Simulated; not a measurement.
# Al3Ni2: energy landscapes, part 3 of 3

This session takes Al3Ni2 and sets out to disturb the structure and relax it again and break the symmetry and see whether a relaxation comes back.

DFT PBEsol, scalar-relativistic, plane waves, PAW.

## 7. Single point of the disturbed structure

input.yaml

```yaml
crystal:
  lattice:
    - [4.0031396382, 0.0, 0.0]
    - [-2.0015698191, 3.4668206216, 0.0]
    - [0.0, 0.0, 4.8594646073]
  atoms:
    - { symbol: Al, position: [0.0003839416, -0.0068863143, -0.0020092723] }
    - { symbol: Al, position: [0.333717275, 0.6597803524, 0.6457736336] }
    - { symbol: Al, position: [0.6670506083, 0.3264470191, 0.3502078218] }
    - { symbol: Ni, position: [0.333717275, 0.6597803524, 0.1435616344] }
    - { symbol: Ni, position: [0.6651309001, 0.3608785904, 0.8624661826] }
basis:
  ecutwfc: 420
kpoints:
  mp_grid: { grid: [12, 12, 8] }
hamiltonian:
  xc: pbesol
scf:
  occupations: { method: gaussian, width: 0.15 }
output:
  forces: true
  stress: true
  eigenvalues: true
  write_density: true
  write_potential: true
  elf: true
  volumetric_format: npy
```

On the command line:

```console
$ dft run input.yaml --threads 2 --pin off --max-ram 5120MiB --backend cpu --events-out ev --progress --plain --runs-dir out
```

Log, shortened:

```text
Warning: RAYON_NUM_THREADS=2 ignored (pool sized by the plan → 2); use --threads N
[...]
Pseudopotentials: kind: paw
Pseudopotential: Al, paw, valence charge 3, recommended cutoff 420 eV (normal), Al.paw
Pseudopotential: Ni, paw, valence charge 18, recommended cutoff 420 eV (normal), Ni.paw
Functional definition: PBEsol
[...]
Crystal: 5 atoms, lattice volume = 67.440 Å³
[...]
  atom   2  Al    -0.22650799     0.23403471     0.03608149
  atom   3  Al    -0.02519524     0.04396370     0.26777755
  atom   4  Ni    -0.15475918     0.16573399     0.16737641
  atom   5  Ni     0.65807902    -1.08237579    -0.58192074
[...]
--- Stress (GPa, compression-positive) ---
        0.578728      -0.078070      -0.199641
       -0.078070       1.689114       0.685957
       -0.199641       0.685957       0.494961
  P = ⅓ Tr σ = 0.9209 GPa (9.209 kbar)
--- Band table (eV; the first three rows and the last of 580) ---
[... band rows left out ...]
[...]
```

It took 78 s on 2 threads of Arm Neoverse V1, shared host; peak memory 0.98 GiB.

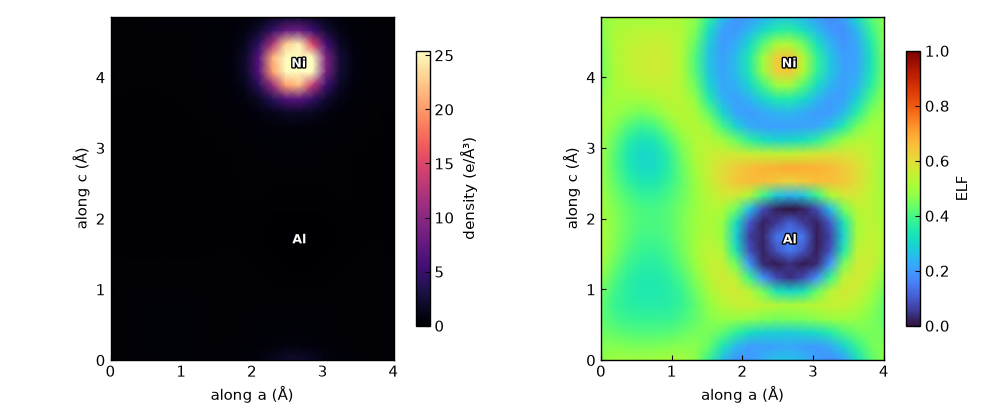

Density (left) and ELF (right) in a lattice plane of the grid's cell (edges 4.00 and 4.86 Å, at 0.326 of the third edge), which holds Al and Ni. Only atoms in the plane are labelled; the density scale stops at 25.41 e/Å³. Both are smooth fields of the valence electrons: close to the nuclei they are not physical.

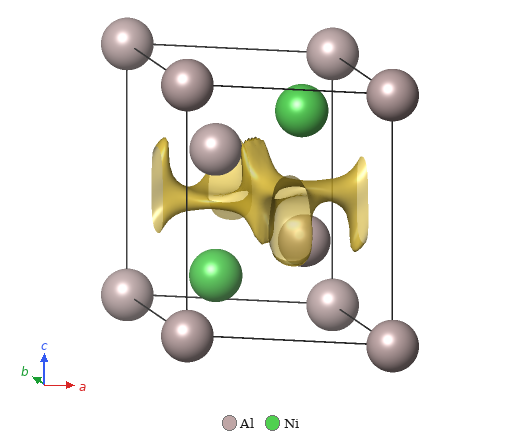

Surface of ELF = 0.63, drawn in one cell.

Maxima of ELF outside the ion cores: 0.71 on the Al–Al line, 1.2 Å from Al; 0.69 on the Al–Ni line, 1.0 Å from Al; 0.59 beside Al, off the lines to its neighbours, 1.0 Å from Al.

## 8. Relaxing from there

input.yaml, as its differences from that of step 7:

```diff
@@ -23,5 +23,6 @@
   eigenvalues: true
-  write_density: true
-  write_potential: true
-  elf: true
-  volumetric_format: npy
+relax:
+  adjacent_minimum: "off"
+  f_tol: 0.01
+  max_steps: 80
+  cell: { stress_tol: 0.1 }
```

On the command line:

```console
$ dft run input.yaml --threads 2 --pin off --max-ram 5120MiB --backend cpu --events-out ev --progress --plain --runs-dir out
```

Log:

```text
Warning: RAYON_NUM_THREADS=2 ignored (pool sized by the plan → 2); use --threads N
Engine: dft, aarch64-unknown-linux-gnu
Pseudopotentials: kind: paw
Pseudopotential: Al, paw, valence charge 3, recommended cutoff 420 eV (normal), Al.paw
Pseudopotential: Ni, paw, valence charge 18, recommended cutoff 420 eV (normal), Ni.paw
Functional definition: PBEsol
  exchange = pbesol_x
  correlation = pbesol_c
Crystal: 5 atoms, lattice volume = 67.440 Å³
Basis set: ecut = 420 eV, 1325 PW (Γ), exchange–correlation on 54×54×72 points (8 copies of the dense FFT grid, shifted against one another)
Bands: 28, of which v1, the nominal top of the filled ones, is band 23 counted from 1 (22 counted from 0)
Symmetry: 1 space group operations
Space group: P1 (ITA 1), of the structure as read, at distance tolerance 4.1e-5 Å
k-points: 580 of 1152 (time reversal used)
Non-local potential: Al, projectors of the file, l = 0: 2, l = 1: 2, l = 2: 1
Non-local potential: Ni, projectors of the file, l = 0: 3, l = 1: 2, l = 2: 3, l = 3: 1
PAW form: soft (Blöchl's): semilocal exchange-correlation on the pseudo side does not see the compensation charge
PAW frozen core: Al, regenerated for the run's functional, and the local potential with it (the file was generated under x = pbe(κ = 0.804, μ = 0.2195149727645171), c = pbe(β = 0.06672455060314922))
PAW frozen core: Ni, regenerated for the run's functional, and the local potential with it (the file was generated under x = pbe(κ = 0.804, μ = 0.2195149727645171), c = pbe(β = 0.06672455060314922))
PAW one-centre angular grid: Al, 110 points (default); XC on 64 Gauss nodes
PAW one-centre angular grid: Ni, 590 points (default); XC on 64 Gauss nodes
Initial density: superposition of atomic densities (neutral atoms: chi_scale 0, normalization atom), corrected by the library's trained network
Initial wavefunctions: pseudopotential atomic-orbital guess
Functional: x = pbesol(κ = 0.804, μ = 0.12345679012345678), c = pbesol(β = 0.046)
SCF iter   1: F=—  HF=-13186.614909 eV  |F-HF|=—  |Δ(HF+E_count)|=         —  Δρ=1.42e-2  dr2=7.70e-2  ethr=1.77e-3  ⟨swp⟩=6.0  Hψ=72925  notcnv=0
preconditioner: auto → Kerker (q_TF=auto, 2.550 Å⁻¹)  [metal: Δε(μ)=0.003 eV  Ē_g=6.707 eV  σ=0.150 eV  W_gap=0.01  n_scr=20 (ndim 8)  ℏωp=24.3 eV  f_vac=0.000  D(μ)=1.25/eV (n_scr^D=8)]
SCF iter   2: F=—  HF=-13186.603509 eV  |F-HF|=—  |Δ(HF+E_count)|=   1.14e-2  Δρ=3.13e-3  dr2=4.58e-3  ethr=1.71e-4  ⟨swp⟩=2.9  Hψ=30286  notcnv=0  defer=45
SCF iter   3: F=—  HF=-13186.602822 eV  |F-HF|=—  |Δ(HF+E_count)|=   6.87e-4  Δρ=8.13e-4  dr2=5.62e-4  ethr=1.02e-5  ⟨swp⟩=1.7  Hψ=22682  notcnv=0  defer=45
SCF iter   4: F=—  HF=-13186.602671 eV  |F-HF|=—  |Δ(HF+E_count)|=   1.51e-4  Δρ=1.55e-4  dr2=2.62e-5  ethr=1.25e-6  ⟨swp⟩=2.0  Hψ=23107  notcnv=0  defer=45
SCF iter   5: F=—  HF=-13186.602626 eV  |F-HF|=—  |Δ(HF+E_count)|=   4.47e-5  Δρ=7.73e-5  dr2=3.20e-6  ethr=5.81e-8  ⟨swp⟩=2.0  Hψ=25169  notcnv=0  defer=45
SCF iter   6: F=—  HF=-13186.602626 eV  |F-HF|=—  |Δ(HF+E_count)|=   2.45e-7  Δρ=2.61e-5  dr2=3.55e-7  ethr=7.11e-9  ⟨swp⟩=2.0  Hψ=22299  notcnv=0  defer=45
SCF iter   7: F=—  HF=-13186.602626 eV  |F-HF|=—  |Δ(HF+E_count)|=   1.69e-8  Δρ=1.30e-5  dr2=1.03e-7  ethr=2.22e-10  ⟨swp⟩=7.6  Hψ=76856  notcnv=0
SCF iter   8: F=-13186.602626 eV  HF=-13186.602626 eV  |F-HF|=4.88e-9  |Δ(HF+E_count)|=   6.55e-9  Δρ=4.33e-6  dr2=1.14e-8  ethr=2.22e-10  ⟨swp⟩=4.0  Hψ=56951  notcnv=0
SCF 1 converged in 8 iterations: F = -13186.602626 eV  dr2 = 1.14e-8
relax step   1: F+E_penalty+E_count = -13186.60262600 eV  Δ(F+E_penalty+E_count) = +0.000e0 eV  max|allowed force component| = 1.082e0 eV/Å  Δτ_max = 0.0000 Å  P = +0.921 GPa  Ω = 67.440 Å³  (8 SCF iters, dr2 threshold 1.00e-7 eV, accepted)
Crystal: 5 atoms, lattice volume = 67.353 Å³
Initial density: handed on by an earlier stage of this run
Initial wavefunctions: those handed on with the density
iter 1 solved again at ethr=2.99e-5 eV; its pass at ethr=3.10e-3 eV (dr2=1.35e-2 eV) is discarded
SCF iter   1: F=—  HF=-13186.665837 eV  |F-HF|=—  |Δ(HF+E_count)|=         —  Δρ=3.10e-3  dr2=1.33e-2  ethr=2.99e-5  ⟨swp⟩=1.8  Hψ=72022  notcnv=0
preconditioner: auto → Kerker (q_TF=auto, 2.551 Å⁻¹)  [metal: Δε(μ)=0.006 eV  Ē_g=6.732 eV  σ=0.150 eV  W_gap=0.02  n_scr=20 (ndim 8)  ℏωp=24.4 eV  f_vac=0.000  D(μ)=1.26/eV (n_scr^D=8)]
SCF iter   2: F=—  HF=-13186.663111 eV  |F-HF|=—  |Δ(HF+E_count)|=   2.73e-3  Δρ=1.92e-3  dr2=5.56e-3  ethr=2.95e-5  ⟨swp⟩=1.0  Hψ=16240  notcnv=0
SCF iter   3: F=—  HF=-13186.661220 eV  |F-HF|=—  |Δ(HF+E_count)|=   1.89e-3  Δρ=2.83e-4  dr2=4.03e-5  ethr=1.24e-5  ⟨swp⟩=2.0  Hψ=24645  notcnv=0
SCF iter   4: F=—  HF=-13186.661165 eV  |F-HF|=—  |Δ(HF+E_count)|=   5.50e-5  Δρ=1.63e-4  dr2=1.28e-5  ethr=8.95e-8  ⟨swp⟩=2.0  Hψ=28968  notcnv=0
SCF iter   5: F=—  HF=-13186.661163 eV  |F-HF|=—  |Δ(HF+E_count)|=   2.20e-6  Δρ=3.52e-5  dr2=1.01e-6  ethr=2.85e-8  ⟨swp⟩=2.2  Hψ=23405  notcnv=0
SCF iter   6: F=-13186.661163 eV  HF=-13186.661163 eV  |F-HF|=4.77e-8  |Δ(HF+E_count)|=   1.60e-7  Δρ=1.09e-5  dr2=8.61e-8  ethr=1.11e-9  ⟨swp⟩=5.7  Hψ=76854  notcnv=0
SCF 2 converged in 6 iterations: F = -13186.661163 eV  dr2 = 8.61e-8
relax step   2: F+E_penalty+E_count = -13186.66116257 eV  Δ(F+E_penalty+E_count) = -5.854e-2 eV  max|allowed force component| = 7.064e-1 eV/Å  Δτ_max = 0.0421 Å  P = +0.611 GPa  Ω = 67.353 Å³  energy of the carried Pulay correction = +3.153e-5 eV  (6 SCF iters, dr2 threshold 5.00e-7 eV, accepted)
Crystal: 5 atoms, lattice volume = 67.515 Å³
Basis set: ecut = 420 eV, 1337 PW (Γ), exchange–correlation on 54×54×72 points (8 copies of the dense FFT grid, shifted against one another)
iter 1 solved again at ethr=9.64e-5 eV; its pass at ethr=3.10e-3 eV (dr2=4.34e-2 eV) is discarded
SCF iter   1: F=—  HF=-13186.719520 eV  |F-HF|=—  |Δ(HF+E_count)|=         —  Δρ=5.64e-3  dr2=4.30e-2  ethr=9.64e-5  ⟨swp⟩=1.0  Hψ=76886  notcnv=0
preconditioner: auto → Kerker (q_TF=auto, 2.550 Å⁻¹)  [metal: Δε(μ)=0.004 eV  Ē_g=6.713 eV  σ=0.150 eV  W_gap=0.01  n_scr=20 (ndim 8)  ℏωp=24.3 eV  f_vac=0.000  D(μ)=1.27/eV (n_scr^D=8)]
SCF iter   2: F=—  HF=-13186.710331 eV  |F-HF|=—  |Δ(HF+E_count)|=   9.19e-3  Δρ=3.49e-3  dr2=1.80e-2  ethr=9.55e-5  ⟨swp⟩=1.0  Hψ=16240  notcnv=0
SCF iter   3: F=—  HF=-13186.703985 eV  |F-HF|=—  |Δ(HF+E_count)|=   6.35e-3  Δρ=4.53e-4  dr2=1.05e-4  ethr=4.00e-5  ⟨swp⟩=2.0  Hψ=24644  notcnv=0
SCF iter   4: F=—  HF=-13186.703917 eV  |F-HF|=—  |Δ(HF+E_count)|=   6.77e-5  Δρ=2.43e-4  dr2=3.20e-5  ethr=2.32e-7  ⟨swp⟩=2.0  Hψ=27975  notcnv=0
SCF iter   5: F=—  HF=-13186.703911 eV  |F-HF|=—  |Δ(HF+E_count)|=   5.62e-6  Δρ=7.77e-5  dr2=3.60e-6  ethr=7.11e-8  ⟨swp⟩=2.2  Hψ=23015  notcnv=0
SCF iter   6: F=-13186.703911 eV  HF=-13186.703911 eV  |F-HF|=2.09e-7  |Δ(HF+E_count)|=   4.42e-7  Δρ=2.22e-5  dr2=3.87e-7  ethr=1.11e-9  ⟨swp⟩=6.9  Hψ=82438  notcnv=0
SCF 3 converged in 6 iterations: F = -13186.703911 eV  dr2 = 3.87e-7
relax step   3: F+E_penalty+E_count = -13186.70391083 eV  Δ(F+E_penalty+E_count) = -4.275e-2 eV  max|allowed force component| = 3.572e-2 eV/Å  Δτ_max = 0.0761 Å  P = -0.166 GPa  Ω = 67.515 Å³  energy of the carried Pulay correction = -2.677e-5 eV  (6 SCF iters, dr2 threshold 5.00e-7 eV, accepted)
[... 13 lines left out ...]
relax step   4: F+E_penalty+E_count = -13186.70389156 eV  Δ(F+E_penalty+E_count) = +1.927e-5 eV  max|allowed force component| = 2.190e-2 eV/Å  Δτ_max = 0.0077 Å  P = -0.011 GPa  Ω = 67.450 Å³  energy of the carried Pulay correction = -3.285e-6 eV  (6 SCF iters, dr2 threshold 3.87e-7 eV, rejected (line search))
[... 11 lines left out ...]
relax step   5: F+E_penalty+E_count = -13186.70418063 eV  Δ(F+E_penalty+E_count) = -2.698e-4 eV  max|allowed force component| = 7.053e-3 eV/Å  Δτ_max = 0.0026 Å  P = -0.029 GPa  Ω = 67.456 Å³  energy of the carried Pulay correction = -5.568e-6 eV  (7 SCF iters, accepted)
Initial wavefunctions: pseudopotential atomic-orbital guess (no wavefunctions were taken with the density)
iter 1 solved again at ethr=5.84e-7 eV; its pass at ethr=3.10e-3 eV (dr2=2.63e-4 eV) is discarded
SCF iter   1: F=—  HF=-13186.704244 eV  |F-HF|=—  |Δ(HF+E_count)|=         —  Δρ=1.05e-4  dr2=1.55e-7  ethr=5.84e-7  ⟨swp⟩=2.7  Hψ=107681  notcnv=0
eigensolver tolerance schedule: the retry pair's looser diagonalisation over-reported the residual by 1690.60 of it (diagonalisation noise at 0.47 of the residual, at the tolerance the schedule requests for it); recorded, not acted on — ethr = c·dr2/N_el stays at c = 1.0e-1
preconditioner: auto → Kerker (q_TF=auto, 2.550 Å⁻¹)  [metal: Δε(μ)=0.006 eV  Ē_g=6.730 eV  σ=0.150 eV  W_gap=0.02  n_scr=20 (ndim 8)  ℏωp=24.3 eV  f_vac=0.000  D(μ)=1.26/eV (n_scr^D=8)]
SCF iter   2: F=—  HF=-13186.704185 eV  |F-HF|=—  |Δ(HF+E_count)|=   5.95e-5  Δρ=5.33e-5  dr2=3.99e-8  ethr=3.45e-10  ⟨swp⟩=2.4  Hψ=30386  notcnv=0
SCF iter   3: F=—  HF=-13186.704185 eV  |F-HF|=—  |Δ(HF+E_count)|=   3.24e-8  Δρ=2.01e-6  dr2=9.55e-10  ethr=8.87e-11  ⟨swp⟩=1.0  Hψ=16240  notcnv=0
iter 4 did not close the SCF: its close was put off for the readings that it lacked (scf_convergence_deferred on its scf_iter line)
SCF iter   4: F=-13186.704185 eV  HF=-13186.704185 eV  |F-HF|=1.09e-11  |Δ(HF+E_count)|=  1.51e-10  Δρ=2.75e-7  dr2=2.80e-11  ethr=2.12e-12  ⟨swp⟩=2.1  Hψ=26762  notcnv=0
iter 5 did not close the SCF: its close was put off for the readings that it lacked (scf_convergence_deferred on its scf_iter line)
SCF iter   5: F=-13186.704185 eV  HF=-13186.704185 eV  |F-HF|=1.82e-12  |Δ(HF+E_count)|=  1.82e-12  Δρ=1.82e-7  dr2=1.58e-11  ethr=1.00e-12  ⟨swp⟩=1.0  Hψ=16240  notcnv=0
iter 6 did not close the SCF: its close was put off for the readings that it lacked (scf_convergence_deferred on its scf_iter line)
SCF iter   6: F=-13186.704185 eV  HF=-13186.704185 eV  |F-HF|=0.00e0  |Δ(HF+E_count)|=  1.82e-12  Δρ=1.97e-8  dr2=4.15e-13  ethr=1.00e-12  ⟨swp⟩=1.0  Hψ=16240  notcnv=0
iter 7 did not close the SCF: its close was put off for the readings that it lacked (scf_convergence_deferred on its scf_iter line)
SCF iter   7: F=-13186.704185 eV  HF=-13186.704185 eV  |F-HF|=5.46e-12  |Δ(HF+E_count)|=  5.46e-12  Δρ=1.55e-8  dr2=1.41e-13  ethr=1.00e-12  ⟨swp⟩=1.0  Hψ=16240  notcnv=0
SCF iter   8: F=-13186.704185 eV  HF=-13186.704185 eV  |F-HF|=1.82e-12  |Δ(HF+E_count)|=  3.64e-12  Δρ=7.97e-9  dr2=4.68e-14  ethr=1.00e-12  ⟨swp⟩=1.4  Hψ=35560  notcnv=0
SCF 6 converged in 8 iterations: F = -13186.704185 eV  dr2 = 4.68e-14
relax step   6: F+E_penalty+E_count = -13186.70418485 eV  Δ(F+E_penalty+E_count) = -4.217e-6 eV  max|allowed force component| = 7.052e-3 eV/Å  Δτ_max = 0.0000 Å  P = -0.031 GPa  Ω = 67.456 Å³  stress off target by 7.68e-2 GPa  SCF on the basis re-selected at this cell (its energy is not comparable with the rows above)  (8 SCF iters)
basis re-selected at this cell: Δ(F+E_penalty+E_count) = -4.217e-6 eV, ΔP = -0.002 GPa vs the last step (what re-selecting the basis moved, of the pressure what is left beyond the Pulay correction that the steps carried, after the strain that the cell walked since its last selection, with what the two solves' SCF thresholds leave and, on support functions, any second-order correction that the steps lacked; it is no measure of the basis error at this ecutwfc). This SCF's stress stands 7.68e-2 GPa from its target on what of the cell is left free (relax.cell.stress_tol is 1.00e-1 GPa) and its largest allowed force component is 7.05e-3 eV/Å (relax.f_tol is 1.00e-2 eV/Å): within both
SCF converged after 8 iterations
Free energy (F): -13186.704185 eV
Harris-Foulkes:  -13186.704185 eV  (|F-HF|=1.82e-12)
Internal energy: -13186.690057 eV  (E = F + TS)
E sigma→0 (E₀):  -13186.697121 eV
Entropy (-TS):   -0.014128 eV (-2.826 meV/atom)
Fermi energy:    11.281186 eV
--- Per-component energies (eV) ---
  E_band       = -761.162114
  E_kinetic    = 645.405315
  E_local      = -10238.814342  (includes V_loc(G=0)·N_el)
  E_nonlocal   = 1301.740466
  E_hartree    = 4451.303402
  E_xc         = -291.379584
  E_vxc        = -311.680422  (∫ρ·V_xc dr)
  E_paw        = -4555.460507  (= ΣΔE_a)
  E_vpaw       = -1060.420964  (= ΣTr[D̂ρ^β])
  E_aug_tail   = 0.001021  (compensation charges beyond the density's cutoff)
  E_ewald      = -4499.937822
  E_core_change = 0.451995  (= ΣΔE_core)
  E_smearing   = -0.014128  (= −TS)
  E_closure    = -0.000000  (closes the sum)
  Σ components = -13186.704185   (vs F -13186.704185, Δ=0.00e0)
--- Forces (eV/Å), atoms counted from 1 ---
  atom   1  Al    -0.00041007     0.00187099     0.00071196
  atom   2  Al     0.00183005    -0.00214808     0.00705235
  atom   3  Al    -0.00189948     0.00207081    -0.00666268
  atom   4  Ni    -0.00091602     0.00010410     0.00020766
  atom   5  Ni     0.00139553    -0.00189782    -0.00130929
  max |Σ_I F_I| component: 4.49e-9 eV/Å
--- Stress (GPa, compression-positive) ---
       -0.039340       0.011156       0.028024
        0.011156      -0.012536      -0.021449
        0.028024      -0.021449      -0.041248
  P = ⅓ Tr σ = -0.0310 GPa (-0.310 kbar)
--- Band table (eV; the first three rows and the last of 580) ---
  k-point 0: bands = ["-91.7928", "-91.7875", "-52.3718", "-52.3570", "-52.3390", "-52.3389", "-52.3173", "-52.3172", "0.7015", "6.0466", "6.4344", "7.6985", "7.6987", "8.2765", "8.2768", "9.1733", "9.1737", "9.5429", "9.6168", "9.6169", "9.9981", "12.5448", "12.5451", "14.4484", "14.4488", "15.6429", "15.9993", "18.1934"]
  k-point 1: bands = ["-91.7928", "-91.7875", "-52.3718", "-52.3570", "-52.3390", "-52.3389", "-52.3173", "-52.3172", "0.7974", "5.2242", "7.0107", "7.6847", "7.6848", "8.2625", "8.2628", "9.2015", "9.2017", "9.3878", "9.6245", "9.6245", "10.5857", "12.6486", "12.6487", "14.4857", "14.4862", "15.6563", "16.0170", "17.4119"]
  k-point 2: bands = ["-91.7928", "-91.7875", "-52.3718", "-52.3571", "-52.3390", "-52.3389", "-52.3173", "-52.3172", "1.0796", "4.1950", "7.4299", "7.6529", "7.6531", "8.2283", "8.2286", "9.2824", "9.2826", "9.2925", "9.6269", "9.6271", "11.8260", "12.9565", "12.9565", "14.5789", "14.5793", "15.6640", "16.1053", "16.3891"]
  k-point 579: bands = ["-91.7910", "-91.7893", "-52.3696", "-52.3663", "-52.3410", "-52.3300", "-52.3200", "-52.3153", "4.7875", "4.7883", "5.1277", "5.7787", "7.6512", "8.3195", "8.3883", "8.7961", "8.8596", "8.9158", "9.3872", "9.5303", "9.5691", "10.2338", "10.9507", "12.8352", "13.4014", "14.5325", "17.6689", "18.4859"]
--- Relaxed structure (5 steps of the walk, 4 accepted, 1 SCFs on fresh bases) ---
  F+E_penalty+E_count = -13186.70418485 eV   max|allowed force component| = 7.052e-3 eV/Å   (the final SCF, on the basis selected at the relaxed cell)
  cell:  # Å, volume = 67.4559 Å³
    - [4.003367961381892, -0.00013470683074335083, -0.0006247602435227326]
    - [-2.001800640228434, 3.466779556900196, 0.0007356755167981708]
    - [-0.0007584047936963739, 0.0005933358587399558, 4.860449276837249]
  atoms:
    - { symbol: Al, position: [-1.1237122064209637e-5, -3.432449511445999e-5, -2.9045567447559546e-5] }
    - { symbol: Al, position: [0.3333086632938102, 0.6667459679573601, 0.6476377957100125] }
    - { symbol: Al, position: [0.6666954594721665, 0.3332572268741549, 0.3523659950369228] }
    - { symbol: Ni, position: [0.3333644708990847, 0.6666266480494754, 0.1455304873682886] }
    - { symbol: Ni, position: [0.6666426434570019, 0.3334044816141229, 0.8544947675522226] }
```

Wall time 5.7 min (2 threads of Arm Neoverse V1, shared host); peak memory 1.1 GiB.

Step by step:

| step | E - E(step 1) (eV/cell) | largest force component (eV/Å) | pressure (GPa) | volume (Å³) |
| --- | --- | --- | --- | --- |
| 1 | 0.0000 | 1.0824 | 0.92 | 67.44 |
| 2 | -0.0585 | 0.7064 | 0.61 | 67.35 |
| 3 | -0.1013 | 0.0357 | -0.17 | 67.51 |
| 4 | -0.1013 | 0.0219 | -0.01 | 67.45 |
| 5 | -0.1016 | 0.0071 | -0.03 | 67.46 |
| 6 | -0.1016 | 0.0071 | -0.03 | 67.46 |

Step 1 is the start. Step 6 repeats the geometry before it on a plane-wave basis chosen anew for that cell, so its energy need not be comparable with the rows above. Step 4 was tried and not accepted.

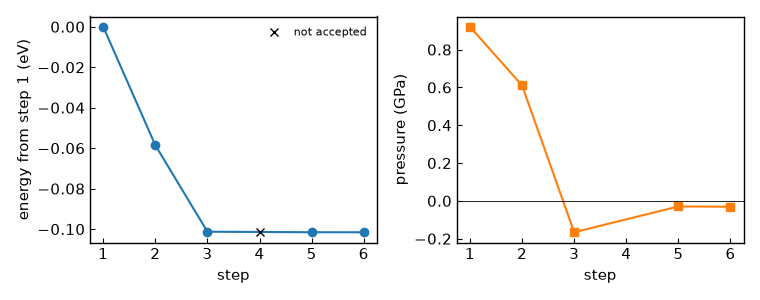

Energy and pressure along the relaxation.

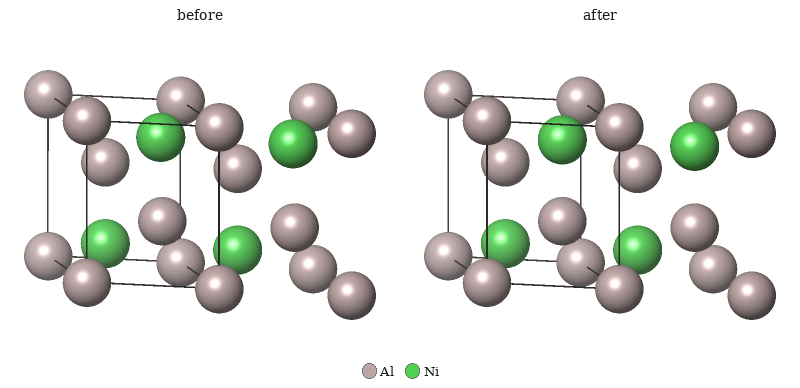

The structure before (left) and after (right) the relaxation, drawn at the same scale.

|  | before | after | change |
| --- | --- | --- | --- |
| a (Å) | 4.003 | 4.003 | 0.0 % |
| b (Å) | 4.003 | 4.003 | 0.0 % |
| c (Å) | 4.859 | 4.860 | 0.0 % |
| α (°) | 90.00 | 89.98 | 0.0 % |
| β (°) | 90.00 | 90.02 | 0.0 % |
| volume (Å³/atom) | 13.49 | 13.49 | 0.0 % |
| shortest distance (Å) | 2.290 | 2.417 | +5.5 % |
| space group (0.01 Å) | P1 | P-3m1 | changed |

## 9. Summary of results

This closing draws on all 3 parts. Changes of volume or cell count from the first structure of part 1.

| quantity | value |
| --- | --- |
| cost of the disturbance (test of stability by relaxation, step 3) | 2.0 meV/atom |
| end of the relaxation, from the reference (test of stability by relaxation, step 3) | -0.0 meV/atom |
| final space group (test of stability by relaxation, step 3) | P-3m1 (tolerance 0.05 Å; reference P-3m1) |
| volume change (test of stability by relaxation, step 3) | +0.02 % |
| cost of the disturbance (symmetry broken, then relaxed, step 6) | 20.3 meV/atom |
| end of the relaxation, from the reference (symmetry broken, then relaxed, step 6) | +0.0 meV/atom |
| final space group (symmetry broken, then relaxed, step 6) | P-3m1 (tolerance 0.05 Å; reference P-3m1) |
| volume change (symmetry broken, then relaxed, step 6) | +0.02 % |

What this shows: Test of stability by relaxation, step 3: the relaxation returns to the undisturbed structure, within 1.5 meV/atom: a sign of a true local minimum against this disturbance. Symmetry broken, then relaxed, step 6: it comes back to the reference (within 1.5 meV/atom), so the structure resists this disturbance. Spin polarisation is off in the runs that give these values; a magnetic solution could lie lower.
